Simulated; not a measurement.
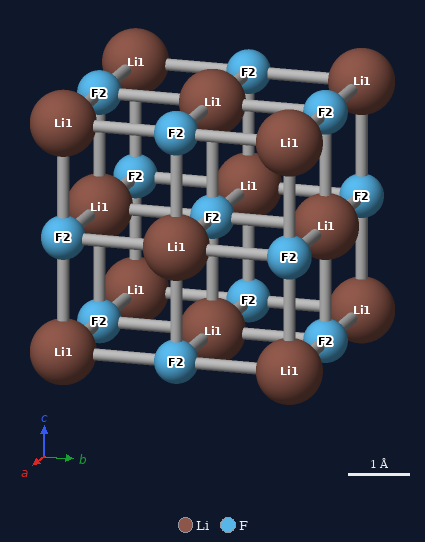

*The input geometry (ball-and-stick view of the cell 4 times as large as that of the calculation, set on its symmetry axes, seen slightly off an axis; atoms are numbered from 1 in the order of the input).*

Near neighbours in the crystal (not all of them lie inside the picture): Li has 6 F at 1.95 Å; F has 6 Li at 1.95 Å.

# Single-point calculation of LiF

The run: single-point calculation of LiF (Fm-3m, 2 atoms in the cell). Method and program: DFT, LDA, PAW with the program's default frozen-core files, scalar-relativistic; levels and slopes on a fine mesh, independent-particle optical spectra, no spin polarisation.

The structure derives from an entry of the Crystallography Open Database. It belongs to a series of runs on one base structure; here: PAW files in place of LAPW. Figures and captions count atoms from 1; the log counts them from 0 in places.

## The program's output
```
Engine: dft, aarch64-unknown-linux-gnu
Pseudopotentials: kind: paw
Pseudopotential: Li, paw, valence charge 3, recommended cutoff 420 eV (normal), Li.paw
Pseudopotential: F, paw, valence charge 7, recommended cutoff 420 eV (normal), F.paw
Functional definition: SPW92
  exchange = slater_x
  correlation = pw_c
Crystal: 2 atoms, lattice volume = 14.932 Å³
Basis set: ecut = 420 eV, 283 PW (Γ)
Bands: 9, of which v1, the nominal top of the filled ones, is band 5 counted from 1 (4 counted from 0)
Symmetry: 48 space group operations
Space group: Fm-3m (ITA 225), of the structure as read, at distance tolerance 2.5e-5 Å
k-points: 47 of 1000
Non-local potential: Li, projectors of the file, l = 0: 3, l = 1: 2, l = 2: 1
Non-local potential: F, projectors of the file, l = 0: 2, l = 1: 2, l = 2: 1
PAW form: soft (Blöchl's): semilocal exchange-correlation on the pseudo side does not see the compensation charge
PAW frozen core: F, regenerated for the run's functional, and the local potential with it (the file was generated under x = pbe(κ = 0.804, μ = 0.2195149727645171), c = pbe(β = 0.06672455060314922))
PAW one-centre angular grid: Li, 110 points (default); XC on 64 Gauss nodes
PAW one-centre angular grid: F, 110 points (default); XC on 64 Gauss nodes
Initial density: superposition of atomic densities (neutral atoms: chi_scale 0, normalization atom), corrected by the library's trained network
Initial wavefunctions: pseudopotential atomic-orbital guess
Functional: x = slater, c = lda
SCF iter   1: F=—  HF=-998.718427 eV  |F-HF|=—  |Δ(HF+E_count)|=         —  Δρ=2.23e-2  dr2=4.97e-2  ethr=1.77e-3  ⟨swp⟩=3.8  Hψ=2277  notcnv=0  defer=80
preconditioner: auto → none  [insulator: Δε(μ)=9.472 eV  Ē_g=22.994 eV  n_scr=0 (ndim 8)  ℏωp=27.2 eV  f_vac=0.000  ε∞_Penn≈2.4]
SCF iter   2: F=—  HF=-998.699702 eV  |F-HF|=—  |Δ(HF+E_count)|=   1.87e-2  Δρ=9.49e-3  dr2=5.02e-3  ethr=4.97e-4  ⟨swp⟩=3.0  Hψ=1082  notcnv=0  defer=90
SCF iter   3: F=—  HF=-998.697268 eV  |F-HF|=—  |Δ(HF+E_count)|=   2.43e-3  Δρ=2.12e-3  dr2=3.47e-4  ethr=5.02e-5  ⟨swp⟩=2.5  Hψ=683  notcnv=0  defer=92
SCF iter   4: F=—  HF=-998.696922 eV  |F-HF|=—  |Δ(HF+E_count)|=   3.46e-4  Δρ=4.12e-4  dr2=9.16e-6  ethr=3.47e-6  ⟨swp⟩=2.0  Hψ=699  notcnv=0  defer=83
SCF iter   5: F=—  HF=-998.696913 eV  |F-HF|=—  |Δ(HF+E_count)|=   8.94e-6  Δρ=5.19e-5  dr2=3.02e-7  ethr=9.16e-8  ⟨swp⟩=2.0  Hψ=470  notcnv=0  defer=4
SCF iter   6: F=—  HF=-998.696912 eV  |F-HF|=—  |Δ(HF+E_count)|=   1.36e-6  Δρ=2.32e-6  dr2=4.84e-10  ethr=3.02e-9  ⟨swp⟩=2.8  Hψ=631  notcnv=0
SCF iter   7: F=-998.696912 eV  HF=-998.696912 eV  |F-HF|=1.82e-12  |Δ(HF+E_count)|=  2.72e-10  Δρ=2.03e-7  dr2=2.93e-12  ethr=1.00e-12  ⟨swp⟩=4.7  Hψ=2161  notcnv=0
SCF 1 converged in 7 iterations: F = -998.696912 eV  dr2 = 2.93e-12
  greatest PAW one-centre occupation: 1.000 electrons in one spin orbital (limit 2), on the Li atom at site 0 (counted from 0), in its partial waves of l = 0
```

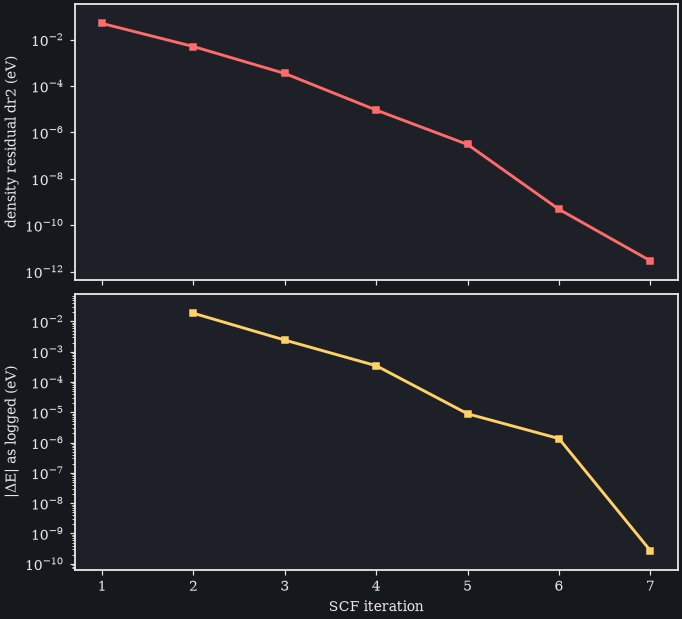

*Convergence of the self-consistent field: density residual dr2 and size of the energy change against the SCF iteration.*

The residual falls at every step.

```
NSCF: frozen V_eff on 145 k-points
Optics k sum: 0 of 145 k-points
Optics k sum: 8 of 145 k-points
Optics k sum: 15 of 145 k-points
Optics k sum: 22 of 145 k-points
Optics k sum: 29 of 145 k-points
Optics k sum: 37 of 145 k-points
Optics k sum: 44 of 145 k-points
Optics k sum: 51 of 145 k-points
Optics k sum: 58 of 145 k-points
Optics k sum: 66 of 145 k-points
Optics k sum: 73 of 145 k-points
Optics k sum: 80 of 145 k-points
Optics k sum: 87 of 145 k-points
Optics k sum: 95 of 145 k-points
Optics k sum: 102 of 145 k-points
Optics k sum: 109 of 145 k-points
Optics k sum: 116 of 145 k-points
Optics k sum: 124 of 145 k-points
Optics k sum: 131 of 145 k-points
Optics k sum: 138 of 145 k-points
Optics k sum: 145 of 145 k-points
Optics k sum: 0 of 145 k-points
Optics k sum: 8 of 145 k-points
Optics k sum: 15 of 145 k-points
Optics k sum: 22 of 145 k-points
Optics k sum: 29 of 145 k-points
Optics k sum: 37 of 145 k-points
Optics k sum: 44 of 145 k-points
Optics k sum: 51 of 145 k-points
Optics k sum: 58 of 145 k-points
Optics k sum: 66 of 145 k-points
Optics k sum: 73 of 145 k-points
Optics k sum: 80 of 145 k-points
Optics k sum: 87 of 145 k-points
Optics k sum: 95 of 145 k-points
Optics k sum: 102 of 145 k-points
Optics k sum: 109 of 145 k-points
Optics k sum: 116 of 145 k-points
Optics k sum: 124 of 145 k-points
Optics k sum: 131 of 145 k-points
Optics k sum: 138 of 145 k-points
Optics k sum: 145 of 145 k-points
NSCF: frozen V_eff on 145 k-points
output.optics: what the bands over the 18 summed would add to eps1, eps2 and the energy-loss function is held between a lower and an upper bound (6 Lanczos steps). eps1, eps2 and their loss function (loss_summed_bands) are given on every row as the summed bands alone make them. Along an axis, on a row where the two bounds hold the loss function to about 1 % of the greater of itself and 0.5 % of |1/eps|, its cell (loss_completed) is given, with the completed eps1 and eps2 that it is formed of (a cell that is left empty reads nan in the table and null in the record). The two bounds hold it so along every axis on all 151 rows up to 30.000 eV. The run works to bound the rows up to 30.000 eV and no higher ones: a peak of the loss function over that energy may be left empty with no warning. To have the run work for it, set output.optics.bands.spectra_wanted_up_to to a higher energy. perfect_screening_sum, loss_f_sum_n_eff and, beside carriers, perfect_screening_limit are those of loss_summed_bands: over the bounded function the two sums would run over rows that are not all bounded, and lack what the bands left out lay past the top of the energy grid. Bounded is said of the bands left out alone, which are those that the basis at basis.ecutwfc holds: it says nothing of that cutoff, of the k-point mesh, of what the sum inside its cells errs by (eps2_relative_error), of the factors of all_electron_strengths, nor of how far the SCF is converged. The bands left out are taken at the k-points, and what their mean over the points' cells stands off that by is in neither bound: the run's estimate of it, which the test of a row counts in, is 0.03 % of |eps| at the most among the values given; where the mean stood off by over 0.5 % the points' spread read 0.1 to 3 times that
SCF converged after 7 iterations
Free energy (F): -998.696912 eV
Harris-Foulkes:  -998.696912 eV  (|F-HF|=1.82e-12)
Internal energy: -998.696912 eV  (E = F + TS)
E sigma→0 (E₀):  -998.696912 eV
Fermi energy:    1.350286 eV
--- Per-component energies (eV) ---
  E_band       = -112.089002
  E_kinetic    = 229.820472
  E_local      = -613.006509  (includes V_loc(G=0)·N_el)
  E_nonlocal   = 43.071614
  E_hartree    = 211.785272
  E_xc         = -89.968660
  E_vxc        = -116.592805  (∫ρ·V_xc dr)
  E_paw        = -206.413318  (= ΣΔE_a)
  E_vpaw       = -78.954437  (= ΣTr[D̂ρ^β])
  E_aug_tail   = 0.002072  (compensation charges beyond the density's cutoff)
  E_ewald      = -574.101107
  E_core_change = 0.113252  (= ΣΔE_core)
  E_smearing   = -0.000000  (= −TS)
  E_closure    = -0.000000  (closes the sum)
  Σ components = -998.696912   (vs F -998.696912, Δ=0.00e0)
--- Forces (eV/Å), atoms counted from 1 ---
  atom   1  Li    -0.00000000     0.00000000    -0.00000000
  atom   2  F      0.00000000    -0.00000000     0.00000000
  max |Σ_I F_I| component: 3.02e-29 eV/Å
--- Stress (GPa, compression-positive) ---
       -0.007461       0.000000       0.000000
       -0.000000      -0.007461       0.000000
       -0.000000       0.000000      -0.007461
  P = ⅓ Tr σ = -0.0075 GPa (-0.075 kbar)
--- Band table (eV; the first three rows and the last of 47) ---
  k-point 0: bands = ["-38.1910", "-18.4889", "1.3503", "1.3503", "1.3503", "11.0476", "25.9732", "25.9732", "25.9732"]
  k-point 1: bands = ["-38.1814", "-18.4445", "1.0269", "1.3229", "1.3229", "11.3267", "23.0483", "24.5842", "24.5842"]
  k-point 2: bands = ["-38.1562", "-18.3246", "0.2510", "1.2542", "1.2542", "11.9103", "20.5313", "22.9843", "22.9843"]
  k-point 46: bands = ["-38.0632", "-17.6571", "-1.4498", "-0.7306", "0.4227", "16.6597", "16.8700", "19.2703", "21.5514"]
--- Fermi surface from the table of eigenstates not read: on its mesh, or on one of the eight of every second point, the electrons fill whole bands (an insulator's do; a metal wants a denser output.eigenstates.nscf_kmesh) ---
```

The run was set up as follows.

## Input
```yaml
crystal:
  lattice:
    - [0.0, 1.95446267927, 1.95446267927]
    - [1.95446267927, 0.0, 1.95446267927]
    - [1.95446267927, 1.95446267927, 0.0]
  atoms:
    - { symbol: Li, position: [0.0, 0.0, 0.0] }
    - { symbol: F, position: [0.5, 0.5, 0.5] }
kpoints:
  mp_grid: { grid: [10, 10, 10] }
scf:
  occupations: { method: fixed }
hamiltonian:
  xc: lda
  pseudopotentials: { kind: paw }
output:
  forces: true
  stress: true
  eigenvalues: true
  eigenstates:
    nscf_kmesh: { grid: [16, 16, 16] }
    de_dk: true
    e_range: [-9, 19.69603408272]
  optics:
    e_range: [0, 30]
    de: 0.2
    sigma: 0.15
    bands: { spectra_wanted_up_to: 30 }
    nscf_kmesh: { grid: [16, 16, 16] }
checkpoint:
  write: ck
  write_wavefunctions: false
```

Run as:
```bash
dft run input.yaml --threads 1 --pin off --max-ram 3072MiB --backend cpu --events-out ev --progress --plain --runs-dir out
```

## Summary

| quantity | value |
| --- | --- |
| outcome | converged |
| space group (tolerance 0.01 Å) | Fm-3m (225) |
| electrons treated | 10 |
| free energy | −998.6969 eV |
| Fermi energy | 1.350 eV |
| gap on the k-point mesh | 9.70 eV |
| pressure | −0.01 GPa |
| largest force (length of the vector) | under 0.001 eV/Å |
| hardware | 1 thread of Arm Neoverse V1, 24 GiB of memory available, shared host |
| wall time | 10 s |
| peak memory | 0.55 GiB |
